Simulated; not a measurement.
Single-point calculation of LiH

- system: LiH (I4/mmm, 2 atoms in the cell)
- method: DFT r2SCAN, scalar-relativistic, plane waves, PAW, no spin polarisation

The structure derives from an entry of the Crystallography Open Database. It belongs to a series of runs on one base structure; here: strain +0.000 along x and y, +0.040 along z, atoms carried along. Figures and captions count atoms from 1; the log counts them from 0 in places.

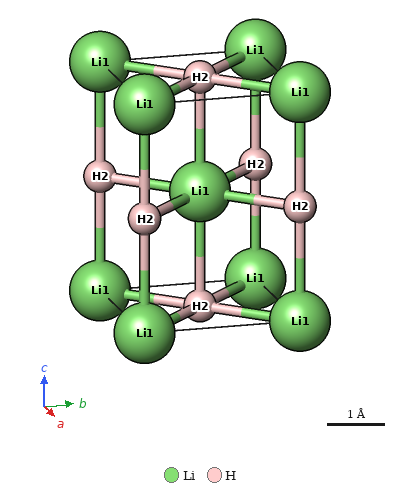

The structure (ball-and-stick view of the cell 2 times as large as that of the calculation, set on its symmetry axes, seen slightly off an axis; atoms are numbered from 1 in the order of the input). An atom can appear more than once, as a periodic image. Near neighbours in the periodic cell (some may lie outside the picture): Li has 6 H at 2.03 to 2.11 Å; H has 6 Li at 2.03 to 2.11 Å.

### The input
```yaml
crystal:
  lattice:
    - [0.0, 2.0325, 2.1138]
    - [2.0325, 0.0, 2.1138]
    - [2.0325, 2.0325, 0.0]
  atoms:
    - { symbol: Li, position: [0.0, 0.0, 0.0] }
    - { symbol: H, position: [0.5, 0.5, 0.5] }
basis:
  ecutwfc: 500
kpoints:
  mp_grid: { grid: [10, 10, 10] }
hamiltonian:
  xc: r2scan
scf:
  occupations: { method: gaussian, width: 0.05 }
output:
  forces: true
  stress: true
  eigenvalues: true
```

Command:
```bash
dft run input.yaml --threads 1 --pin off --max-ram 2560MiB --backend cpu --events-out ev --progress --plain --runs-dir out
```

### What the program printed
```
Engine: dft, aarch64-unknown-linux-gnu
Pseudopotentials: kind: paw
Pseudopotential: Li, paw, valence charge 3, recommended cutoff 500 eV (meta_gga), Li.paw
Pseudopotential: H, paw, valence charge 1, recommended cutoff 500 eV (meta_gga), H.paw
Functional definition: r2SCAN
  parameter k0 = 0.174
  parameter k1 = 0.065
  parameter a1 = 4.9479
  exchange = r2scan_x(k0 = k0, k1 = k1, a1 = a1)
  correlation = r2scan_c
Crystal: 2 atoms, lattice volume = 17.464 Å³
Basis set: ecut = 500 eV, 443 PW (Γ), exchange–correlation on 96×96×96 points (64 copies of the dense FFT grid, shifted against one another)
Bands: 6, of which v1, the nominal top of the filled ones, is band 2 counted from 1 (1 counted from 0)
Symmetry: 16 space group operations
Space group: I4/mmm (ITA 139), of the structure as read, at distance tolerance 2.6e-5 Å
k-points: 102 of 1000
Non-local potential: Li, projectors of the file, l = 0: 3, l = 1: 2, l = 2: 1
Non-local potential: H, projectors of the file, l = 0: 2, l = 1: 1
PAW form: soft (Blöchl's): semilocal exchange-correlation on the pseudo side does not see the compensation charge
PAW one-centre angular grid: Li, 302 points (default); XC on 327 of its mesh's 2665 points in the sphere
PAW one-centre angular grid: H, 302 points (default); XC on 160 Gauss nodes
Initial density: superposition of atomic densities (neutral atoms: chi_scale 0, normalization atom), corrected by the library's trained network
Initial wavefunctions: pseudopotential atomic-orbital guess
Functional: x = r2scan, c = r2scan; τ floored in thin density (d = 2e-4 eV/Å³)
SCF iter   1: F=—  HF=-221.964907 eV  |F-HF|=—  |Δ(HF+E_count)|=         —  Δρ=3.43e-3  dr2=1.58e-3  dr2_τ=1.61e-3  ethr=1.77e-3  ⟨swp⟩=5.3  Hψ=5047  notcnv=0
preconditioner: auto → none  [insulator: Δε(μ)=2.983 eV  Ē_g=14.500 eV  σ=0.050 eV  W_gap=1.00  n_scr=0 (ndim 8)  ℏωp=12.6 eV  f_vac=0.000  D(μ)=0.00/eV (n_scr^D=0)  ε∞_Penn≈1.8]
SCF iter   2: F=—  HF=-222.000711 eV  |F-HF|=—  |Δ(HF+E_count)|=   3.58e-2  Δρ=2.65e-3  dr2=1.27e-3  dr2_τ=9.27e-6  ethr=3.94e-5  ⟨swp⟩=2.0  Hψ=2040  notcnv=0
SCF iter   3: F=—  HF=-222.001196 eV  |F-HF|=—  |Δ(HF+E_count)|=   4.85e-4  Δρ=1.57e-3  dr2=4.01e-4  dr2_τ=6.56e-6  ethr=3.18e-5  ⟨swp⟩=2.0  Hψ=1122  notcnv=0
SCF iter   4: F=—  HF=-222.001201 eV  |F-HF|=—  |Δ(HF+E_count)|=   4.87e-6  Δρ=4.13e-4  dr2=2.40e-5  dr2_τ=5.50e-7  ethr=1.00e-5  ⟨swp⟩=1.7  Hψ=686  notcnv=0
SCF iter   5: F=—  HF=-222.001201 eV  |F-HF|=—  |Δ(HF+E_count)|=   2.05e-7  Δρ=5.99e-5  dr2=6.85e-7  dr2_τ=4.94e-9  ethr=5.99e-7  ⟨swp⟩=2.0  Hψ=714  notcnv=0
SCF iter   6: F=-222.001201 eV  HF=-222.001201 eV  |F-HF|=1.44e-8  |Δ(HF+E_count)|=   1.99e-7  Δρ=2.14e-5  dr2=8.60e-8  dr2_τ=5.35e-10  ethr=2.50e-9  ⟨swp⟩=4.4  Hψ=3038  notcnv=0
SCF 1 converged in 6 iterations: F = -222.001201 eV  dr2 = 8.60e-8
  greatest PAW one-centre occupation: 0.999 electrons in one spin orbital (limit 2), on the Li atom at site 0 (counted from 0), in its partial waves of l = 0
SCF converged after 6 iterations
Free energy (F): -222.001201 eV
Harris-Foulkes:  -222.001201 eV  (|F-HF|=1.44e-8)
Internal energy: -222.001201 eV  (E = F + TS)
E sigma→0 (E₀):  -222.001201 eV
Fermi energy:    1.759069 eV
--- Per-component energies (eV) ---
  E_band       = -95.431456
  E_kinetic    = 35.646195
  E_local      = -127.960144  (includes V_loc(G=0)·N_el)
  E_nonlocal   = -31.847873
  E_hartree    = 35.910434
  E_xc         = -19.856651
  E_vxc        = -27.858740  (∫ρ·V_xc dr)
  E_paw        = -22.343309  (= ΣΔE_a)
  E_vpaw       = -16.624266  (= ΣTr[D̂ρ^β])
  E_aug_tail   = -0.000512  (compensation charges beyond the density's cutoff)
  E_vtau       = 1.392993  (kinetic-family band-sum trace: ∫τ·v_τ [+ j·A + Jᵃ·Aᵃ] dr)
  E_ewald      = -91.549341
  E_smearing   = -0.000000  (= −TS)
  E_closure    = -0.000000  (closes the sum)
  Σ components = -222.001201   (vs F -222.001201, Δ=0.00e0)
--- Forces (eV/Å), atoms counted from 1 ---
  atom   1  Li    -0.00000000     0.00000000     0.00000000
  atom   2  H      0.00000000     0.00000000    -0.00000000
  max |Σ_I F_I| component: 7.52e-31 eV/Å
--- Stress (GPa, compression-positive) ---
       -1.903641       0.000000       0.000000
        0.000000      -1.903641       0.000000
        0.000000       0.000000      -3.832154
  P = ⅓ Tr σ = -2.5465 GPa (-25.465 kbar)
--- Band table (eV; the first three rows and the last of 102) ---
  k-point 0: bands = ["-45.6367", "-5.1782", "16.4401", "18.2821", "18.2821", "18.6470"]
  k-point 1: bands = ["-45.6336", "-4.9976", "14.9447", "17.4246", "17.9791", "18.0729"]
  k-point 2: bands = ["-45.6254", "-4.4705", "11.7432", "16.1211", "17.3675", "17.5043"]
  k-point 101: bands = ["-45.5972", "-0.1679", "3.3822", "11.7749", "11.7749", "15.0396"]
```

### Key numbers

| quantity | value |
| --- | --- |
| outcome | converged |
| space group (tolerance 0.01 Å) | I4/mmm (139) |
| electrons treated | 4 |
| free energy | −222.0012 eV |
| Fermi energy | 1.759 eV |
| gap on the k-point mesh | 3.25 eV |
| pressure | −2.55 GPa |
| largest force (length of the vector) | under 0.001 eV/Å |
| hardware | 1 thread of Arm Neoverse V1, 24 GiB of memory available, shared host |
| wall time | 2 s |
| peak memory | 0.27 GiB |
